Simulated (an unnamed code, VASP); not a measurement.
# Au (Gold) in two plane-wave programs

Wanted: the spread between two codes on one cell, functional and k mesh. The structure shown is frame 150 of VASP's trajectory.

Program: the unnamed code. Level of theory: plane waves, with VASP 6.6.1 beside it; single point at PBE. Results are calculated unless marked as measured.

## 1. The structure

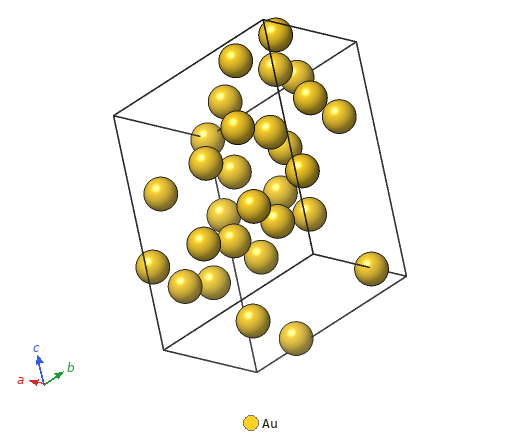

Start, viewed slightly off an axis; gold yellow. Some periodic images of atoms are drawn too.

## 2. VASP: dynamics, PBE

This run makes the geometry at which the two programs are then compared.

Lines of VASP's logs that name or quote its potential files are left out.

File INCAR:

```
SYSTEM = Au
PREC = Normal
ENCUT = 220
EDIFF = 1E-04
NELM = 120
ISMEAR = -1
SIGMA = 0.2758
LREAL = Auto
ALGO = VeryFast
GGA = PE
LWAVE = .FALSE.
LCHARG = .FALSE.
KPAR = 4
IBRION = 0
NSW = 150
POTIM = 2
TEBEG = 3200
TEEND = 3200
ISYM = 0
ISIF = 2
NELMIN = 4
MAXMIX = 40
NBLOCK = 1
RANDOM_SEED = 326780 0 0
NWRITE = 1
MDALGO = 1
ANDERSEN_PROB = 0
```

File POSCAR:

```
Au
1.0
    0.0000000000      6.2345337738      6.2345337738
    6.2345337738      0.0000000000      6.2345337738
    6.2345337738      6.2345337738      0.0000000000
Au
27
Direct
    0.0000000000      0.0000000000      0.0000000000
    0.0000000000      0.0000000000      0.3333333333
    0.0000000000      0.0000000000      0.6666666667
    0.0000000000      0.3333333333      0.0000000000
    0.0000000000      0.3333333333      0.3333333333
    0.0000000000      0.3333333333      0.6666666667
    0.0000000000      0.6666666667      0.0000000000
    0.0000000000      0.6666666667      0.3333333333
    0.0000000000      0.6666666667      0.6666666667
    0.3333333333      0.0000000000      0.0000000000
    0.3333333333      0.0000000000      0.3333333333
    0.3333333333      0.0000000000      0.6666666667
    0.3333333333      0.3333333333      0.0000000000
    0.3333333333      0.3333333333      0.3333333333
    0.3333333333      0.3333333333      0.6666666667
    0.3333333333      0.6666666667      0.0000000000
    0.3333333333      0.6666666667      0.3333333333
    0.3333333333      0.6666666667      0.6666666667
    0.6666666667      0.0000000000      0.0000000000
    0.6666666667      0.0000000000      0.3333333333
    0.6666666667      0.0000000000      0.6666666667
    0.6666666667      0.3333333333      0.0000000000
    0.6666666667      0.3333333333      0.3333333333
    0.6666666667      0.3333333333      0.6666666667
    0.6666666667      0.6666666667      0.0000000000
    0.6666666667      0.6666666667      0.3333333333
    0.6666666667      0.6666666667      0.6666666667
```

File KPOINTS:

```
Automatic mesh
0
Gamma
2 2 2
0 0 0
```

PAW data sets: Au (PBE family, release 64).

Launch:

```
$ mpirun -np 4 vasp_std
```

Numbers of over 12 decimals in the logs are rounded to 6 here.

The program printed:

```text
[banner, memory and clock lines left out]
running    4 mpi-ranks, on    1 nodes
 distrk:  each k-point on    1 cores,    4 groups
 distr:  one band on    1 cores,    1 groups

 POSCAR found type information on POSCAR Au
 POSCAR found :  1 types and      27 ions
 LDA part: xc-table for (Slater+PW92), standard interpolation
 POSCAR, INCAR and KPOINTS ok, starting setup
 FFT: planning ... GRIDC
 FFT: planning ... GRID_SOFT
 FFT: planning ... GRID
 WAVECAR not read
 prediction of wavefunctions initialized - no I/O
 entering main loop
       N       E                     dE             d eps       ncg     rms          rms(c)
RMM:   1     0.224488767578E+04    0.22449E+04   -0.72318E+04  1424   0.704E+02
RMM:   2     0.499446411241E+03   -0.17454E+04   -0.18682E+04  1424   0.228E+02
RMM:   3     0.805281508263E+02   -0.41892E+03   -0.43035E+03  1424   0.955E+01
RMM:   4    -0.381019479740E+02   -0.11863E+03   -0.95609E+02  1424   0.522E+01
RMM:   5    -0.762838877830E+02   -0.38182E+02   -0.27147E+02  1424   0.254E+01
RMM:   6    -0.890278741883E+02   -0.12744E+02   -0.89671E+01  1424   0.142E+01
RMM:   7    -0.923652796894E+02   -0.33374E+01   -0.28300E+01  1424   0.723E+00
RMM:   8    -0.934129023433E+02   -0.10476E+01   -0.86860E+00  1424   0.394E+00
RMM:   9    -0.937733822419E+02   -0.36048E+00   -0.33804E+00  2916   0.196E+00
RMM:  10    -0.938324417857E+02   -0.59060E-01   -0.55997E-01  2846   0.680E-01
RMM:  11    -0.938424684578E+02   -0.10027E-01   -0.90819E-02  2820   0.344E-01
RMM:  12    -0.938449112847E+02   -0.24428E-02   -0.24345E-02  2620   0.141E-01    0.398E+01
RMM:  13    -0.867599171668E+02    0.70850E+01   -0.18423E+01  5231   0.106E+01    0.246E+01
RMM:  14    -0.862887536081E+02    0.47116E+00   -0.20111E+00  4187   0.349E+00    0.100E+01
RMM:  15    -0.862321937158E+02    0.56560E-01   -0.10797E-01  2870   0.841E-01    0.112E+00
RMM:  16    -0.862320691736E+02    0.12454E-03   -0.38373E-03  2836   0.116E-01    0.191E-01
RMM:  17    -0.862321983380E+02   -0.12916E-03   -0.27361E-04  1808   0.434E-02    0.404E-02
RMM:  18    -0.862321937626E+02    0.45754E-05   -0.77094E-05  1620   0.188E-02
      1 T=  3200. E= -.75477744E+02 F= -.86232194E+02 E0= -.84876565E+02  EK= 0.10754E+02 SP= 0.00E+00 SK= 0.00E+00
[... from here on, the cycles between the ionic steps are left out ...]
      2 T=  3197. E= -.75478008E+02 F= -.86222621E+02 E0= -.84867154E+02  EK= 0.10745E+02 SP= 0.00E+00 SK= 0.00E+00
      3 T=  3188. E= -.75476593E+02 F= -.86191830E+02 E0= -.84836918E+02  EK= 0.10715E+02 SP= 0.00E+00 SK= 0.00E+00
    137 T=  1715. E= -.75470851E+02 F= -.81234300E+02 E0= -.79897661E+02  EK= 0.57634E+01 SP= 0.00E+00 SK= 0.00E+00
    138 T=  1681. E= -.75470712E+02 F= -.81121110E+02 E0= -.79786086E+02  EK= 0.56504E+01 SP= 0.00E+00 SK= 0.00E+00
    139 T=  1649. E= -.75470626E+02 F= -.81011319E+02 E0= -.79677917E+02  EK= 0.55407E+01 SP= 0.00E+00 SK= 0.00E+00
    140 T=  1617. E= -.75470525E+02 F= -.80906108E+02 E0= -.79574320E+02  EK= 0.54356E+01 SP= 0.00E+00 SK= 0.00E+00
    141 T=  1588. E= -.75470502E+02 F= -.80806744E+02 E0= -.79476532E+02  EK= 0.53362E+01 SP= 0.00E+00 SK= 0.00E+00
    142 T=  1560. E= -.75470456E+02 F= -.80714074E+02 E0= -.79385390E+02  EK= 0.52436E+01 SP= 0.00E+00 SK= 0.00E+00
    143 T=  1535. E= -.75470403E+02 F= -.80628919E+02 E0= -.79301702E+02  EK= 0.51585E+01 SP= 0.00E+00 SK= 0.00E+00
    144 T=  1512. E= -.75470402E+02 F= -.80552034E+02 E0= -.79226227E+02  EK= 0.50816E+01 SP= 0.00E+00 SK= 0.00E+00
    145 T=  1492. E= -.75470376E+02 F= -.80483848E+02 E0= -.79159383E+02  EK= 0.50135E+01 SP= 0.00E+00 SK= 0.00E+00
    146 T=  1474. E= -.75470366E+02 F= -.80424888E+02 E0= -.79101665E+02  EK= 0.49545E+01 SP= 0.00E+00 SK= 0.00E+00
    147 T=  1460. E= -.75470372E+02 F= -.80375556E+02 E0= -.79053472E+02  EK= 0.49052E+01 SP= 0.00E+00 SK= 0.00E+00
    148 T=  1448. E= -.75470334E+02 F= -.80335906E+02 E0= -.79014845E+02  EK= 0.48656E+01 SP= 0.00E+00 SK= 0.00E+00
    149 T=  1439. E= -.75470341E+02 F= -.80305918E+02 E0= -.78985764E+02  EK= 0.48356E+01 SP= 0.00E+00 SK= 0.00E+00
Information: wavefunction orthogonal band  167  0.8733
Information: wavefunction orthogonal band  175  0.8979
 bond charge predicted
 prediction of wavefunctions
       N       E                     dE             d eps       ncg     rms          rms(c)
RMM:   1    -0.802851426502E+02    0.20771E-01   -0.16386E-02  2846   0.140E-01    0.102E-02
RMM:   2    -0.802852489612E+02   -0.10631E-03   -0.11280E-03  2329   0.514E-02    0.579E-03
RMM:   3    -0.802852836934E+02   -0.34732E-04   -0.34283E-04  1826   0.198E-02    0.375E-03
RMM:   4    -0.802852880314E+02   -0.43380E-05   -0.43884E-05  1037   0.904E-03
    150 T=  1433. E= -.75470266E+02 F= -.80285288E+02 E0= -.78965915E+02  EK= 0.48150E+01 SP= 0.00E+00 SK= 0.00E+00
Information: wavefunction orthogonal band  175  0.8360
Information: wavefunction orthogonal band  178  0.8758
 bond charge predicted
 prediction of wavefunctions
 wavefunctions rotated
```

Parts of OUTCAR (step 2):

```text
ion  position               nearest neighbor table
   1  0.000  0.000  0.000-   2 2.94   3 2.94   4 2.94   6 2.94   7 2.94   8 2.94  10 2.94  12 2.94
                            16 2.94  19 2.94  20 2.94  22 2.94
   2  0.000  0.000  0.333-   1 2.94   4 2.94   5 2.94   8 2.94  10 2.94  11 2.94  17 2.94  20 2.94
                            23 2.94  21 2.94   9 2.94   3 2.94
   3  0.000  0.000  0.667-   1 2.94   6 2.94   7 2.94   9 2.94  12 2.94  18 2.94  19 2.94  21 2.94
                            24 2.94  11 2.94   5 2.94   2 2.94
   4  0.000  0.333  0.000-   1 2.94   2 2.94   5 2.94   6 2.94  10 2.94  13 2.94  15 2.94  22 2.94
                            23 2.94   9 2.94  25 2.94   7 2.94
   5  0.000  0.333  0.333-   2 2.94   4 2.94  11 2.94  13 2.94  14 2.94  23 2.94   3 2.94   7 2.94
                            24 2.94  26 2.94   6 2.94   8 2.94
   6  0.000  0.333  0.667-   1 2.94   3 2.94   4 2.94  12 2.94  15 2.94  22 2.94  24 2.94  14 2.94
                            27 2.94   5 2.94   8 2.94   9 2.94
   7  0.000  0.667  0.000-   1 2.94   3 2.94   8 2.94   9 2.94  16 2.94  18 2.94  19 2.94  25 2.94
                            26 2.94  13 2.94   5 2.94   4 2.94
   8  0.000  0.667  0.333-   1 2.94   2 2.94   7 2.94  16 2.94  17 2.94  20 2.94  26 2.94  14 2.94
                            27 2.94   6 2.94   5 2.94   9 2.94
   9  0.000  0.667  0.667-   3 2.94   7 2.94  18 2.94  21 2.94  25 2.94  27 2.94   4 2.94   2 2.94
                            15 2.94  17 2.94   6 2.94   8 2.94
  10  0.333  0.000  0.000-   1 2.94   2 2.94   4 2.94  11 2.94  12 2.94  13 2.94  15 2.94  16 2.94
                            17 2.94  21 2.94  25 2.94  19 2.94
  11  0.333  0.000  0.333-   2 2.94   5 2.94  10 2.94  13 2.94  14 2.94  17 2.94   3 2.94  18 2.94
                            19 2.94  26 2.94  20 2.94  12 2.94
  12  0.333  0.000  0.667-   1 2.94   3 2.94   6 2.94  10 2.94  15 2.94  16 2.94  18 2.94  14 2.94
                            27 2.94  20 2.94  21 2.94  11 2.94
  13  0.333  0.333  0.000-   4 2.94   5 2.94  10 2.94  11 2.94  14 2.94  15 2.94   7 2.94  18 2.94
                            19 2.94  24 2.94  22 2.94  16 2.94
  14  0.333  0.333  0.333-   5 2.94  11 2.94  13 2.94   6 2.94  12 2.94   8 2.94  16 2.94  20 2.94
                            22 2.94  15 2.94  17 2.94  23 2.94
  15  0.333  0.333  0.667-   4 2.94   6 2.94  10 2.94  12 2.94  13 2.94   9 2.94  21 2.94  17 2.94
                            18 2.94  14 2.94  23 2.94  24 2.94
  16  0.333  0.667  0.000-   1 2.94   7 2.94   8 2.94  10 2.94  12 2.94  17 2.94  18 2.94  14 2.94
                            27 2.94  22 2.94  25 2.94  13 2.94
  17  0.333  0.667  0.333-   2 2.94   8 2.94  10 2.94  11 2.94  16 2.94   9 2.94  25 2.94  14 2.94
                            18 2.94  23 2.94  15 2.94  26 2.94
  18  0.333  0.667  0.667-   3 2.94   7 2.94   9 2.94  12 2.94  16 2.94  13 2.94  11 2.94  15 2.94
                            17 2.94  24 2.94  26 2.94  27 2.94
  19  0.667  0.000  0.000-   1 2.94   3 2.94   7 2.94  20 2.94  21 2.94  22 2.94  24 2.94  25 2.94
                            26 2.94  11 2.94  13 2.94  10 2.94
  20  0.667  0.000  0.333-   1 2.94   2 2.94   8 2.94  19 2.94  22 2.94  23 2.94  26 2.94  14 2.94
                            27 2.94  12 2.94  21 2.94  11 2.94
  21  0.667  0.000  0.667-   3 2.94   9 2.94  19 2.94  24 2.94  25 2.94  27 2.94  23 2.94  10 2.94
                            15 2.94   2 2.94  12 2.94  20 2.94
  22  0.667  0.333  0.000-   1 2.94   4 2.94   6 2.94  19 2.94  20 2.94  23 2.94  24 2.94  14 2.94
                            27 2.94  16 2.94  25 2.94  13 2.94
  23  0.667  0.333  0.333-   2 2.94   4 2.94   5 2.94  20 2.94  22 2.94  21 2.94  25 2.94  15 2.94
                            17 2.94  24 2.94  14 2.94  26 2.94
  24  0.667  0.333  0.667-   3 2.94   6 2.94  19 2.94  21 2.94  22 2.94  13 2.94   5 2.94  18 2.94
                            15 2.94  23 2.94  26 2.94  27 2.94
  25  0.667  0.667  0.000-   7 2.94   9 2.94  19 2.94  21 2.94  26 2.94  27 2.94  10 2.94  23 2.94
                            17 2.94   4 2.94  22 2.94  16 2.94
  26  0.667  0.667  0.333-   7 2.94   8 2.94  19 2.94  20 2.94  25 2.94  11 2.94   5 2.94  18 2.94
                            23 2.94  24 2.94  17 2.94  27 2.94
  27  0.667  0.667  0.667-   9 2.94  21 2.94  25 2.94  12 2.94  16 2.94  20 2.94   8 2.94  22 2.94
                             6 2.94  24 2.94  18 2.94  26 2.94

 Found      8 irreducible k-points:

   k-points           NKPTS =      8   k-points in BZ     NKDIM =      8   number of bands    NBANDS=    178

   dimension x,y,z NGX =    32 NGY =   32 NGZ =   32
   dimension x,y,z NGXF=    64 NGYF=   64 NGZF=   64

   ENCUT  =  220.0 eV  16.17 Ry    4.02 a.u.  10.66 10.66 10.66*2*pi/ulx,y,z

   NELECT =     297.0000    total number of electrons

 k-points in reciprocal lattice and weights: Automatic mesh
   0.00000000  0.00000000  0.00000000       0.125
   0.50000000  0.00000000  0.00000000       0.125
   0.00000000  0.50000000  0.00000000       0.125
   0.00000000  0.00000000  0.50000000       0.125
   0.50000000  0.50000000  0.50000000       0.125
   0.50000000  0.50000000  0.00000000       0.125
   0.00000000  0.50000000  0.50000000       0.125
   0.50000000  0.00000000  0.50000000       0.125

 average (electrostatic) potential at core
       1 -64.8163       2 -64.8961       3 -64.9030       4 -64.7902       5 -64.9306
       6 -64.7874       7 -64.9364       8 -64.9894       9 -65.0123      10 -64.8472
      11 -64.7316      12 -64.9391      13 -64.9351      14 -64.8881      15 -64.8505
      16 -64.9798      17 -64.7193      18 -64.8021      19 -65.0741      20 -64.8083
      21 -65.0091      22 -64.8168      23 -64.7191      24 -64.7660      25 -65.0381
      26 -64.8976      27 -65.0525

 E-fermi :   8.6663

 k-point     1 :       0.0000    0.0000    0.0000
  band No.  band energies     occupation
    ...
    146       6.9195      1.99646
    147       6.9374      1.99622
    148       6.9853      1.99550
    149       7.0402      1.99451
    150       7.2089      1.98991
    151      10.7284      0.00113
    152      10.7460      0.00106
    153      10.9019      0.00060
    154      10.9751      0.00046
    155      10.9872      0.00044
    ...

 k-point     2 :       0.5000    0.0000    0.0000
  band No.  band energies     occupation
    ...
    146       8.2479      1.64024
    147       8.3348      1.53783
    148       8.3884      1.46512
    149       8.4865      1.31496
    150       8.6194      1.08484
    151       9.2997      0.18285
    152       9.4700      0.10295
    153       9.6865      0.04830
    154       9.8707      0.02507
    155       9.8977      0.02275
    ...

 k-point     3 :       0.0000    0.5000    0.0000
  band No.  band energies     occupation
    ...
    146       8.1562      1.72818
    147       8.2114      1.67763
    148       8.2767      1.60844
    149       8.3278      1.54669
    150       8.5018      1.28981
    151       9.5060      0.09090
    152       9.5932      0.06709
    153       9.6628      0.05253
    154       9.8069      0.03148
    155      10.0358      0.01385
    ...

  Total       20.3925393      9.9547200     14.8326544     -0.7713766     -0.2587042     -3.7235759
  in kB       67.4124248     32.9077121     49.0328931     -2.5499701     -0.8552086    -12.3091722
  external PRESSURE =      49.7843433 kB  Pullay stress =       0.0000000 kB

  energy-cutoff  :      220.00
  volume of cell :      484.67
      direct lattice vectors                 reciprocal lattice vectors
     0.000000000  6.234533774  6.234533774    -0.080198459  0.080198459  0.080198459
     6.234533774  0.000000000  6.234533774     0.080198459 -0.080198459  0.080198459
     6.234533774  6.234533774  0.000000000     0.080198459  0.080198459 -0.080198459

 POSITION                                       TOTAL-FORCE (eV/Angst)
 -----------------------------------------------------------------------------------
      6.21087      6.21789      0.10936        -0.054162      0.160270      0.183312
      2.25877      8.01172      5.76692         0.215751      0.650409      2.026554
      4.19718      4.20777      0.11898        -0.058091     -0.756729     -0.387491
      1.93222      0.29235      1.90327         0.399148     -0.918280      0.237697
      4.16468      8.06484      8.43127        -0.203878      0.913338     -1.461890
      6.12580      3.88526      2.35892         1.086956      1.283490     -1.069164
     10.16373      6.55941      4.36389        -0.280458     -0.274926      1.298154
      6.38312      8.07207     10.29237        -0.534873     -0.166947      0.603199
      8.49095     10.14560     10.29950        -1.682127      1.823209      1.672050
      6.15798      2.17065      8.25237         1.434946      0.875988      0.274802
      2.23983      3.97811      1.82232        -1.645842     -0.363006      0.578881
     10.20274      6.16551      8.14760         1.499148     -0.923107      1.492965
      8.20751      8.26759      4.17492        -0.337040      1.544419     -0.178591
      4.10015      3.96455      3.99906        -0.559543      0.322456      0.831646
      6.22786      6.52131      4.03934         0.159600     -1.608215     -0.091310
     10.36761      8.46033      6.69750         1.483817     -0.235640     -2.564831
      6.42593      4.05157      5.69633        -0.508244      0.351586      1.241596
      8.14007      6.51252      6.48596        -0.893312     -0.807102     -0.934780
     11.93128     10.85289     10.45896         3.134274     -1.619808      1.710212
      1.99270      5.90795      4.24172         0.174942     -0.981892     -0.996874
      4.35986      8.45172      4.11127         0.991387     -0.589444      0.922127
      2.34923      3.96470      6.20737        -1.195920      1.648450      0.280521
      4.41316      6.04532      5.96156        -0.383227      0.032527      0.825493
      6.33209      8.62298      6.29655        -0.424948     -0.494127     -0.126842
     10.24006     10.77772      8.63723        -0.920737     -0.038640     -4.062908
      6.06482      6.16302      8.41612         1.754613      0.388138     -2.146660
      8.65224      8.23161      8.57267        -2.672362     -0.241892     -0.161175
 -----------------------------------------------------------------------------------
    total drift:                               -0.020182     -0.025479     -0.003307

  FREE ENERGIE OF THE ION-ELECTRON SYSTEM (eV)
  ---------------------------------------------------
  free  energy   TOTEN  =       -80.2852880314 eV

  energy  without entropy=      -77.6465417605  energy(sigma->0) =      -78.96591490

[... 3 further parts left out ...]
```

(Part 1 of 2 ends here.)

[Lines on the potential files, build, host, timing and source positions are cut from VASP's logs without a mark.]

[Logs are printed without paths, hosts, clocks, repeated set-up lines and the standing remarks that a program may print on its own settings, such as how far it seeks lower states.]

[Hosts, paths, dates, database ids (printed as entryN), source tags and the programs' standing remarks are cut or masked in the printed files.]
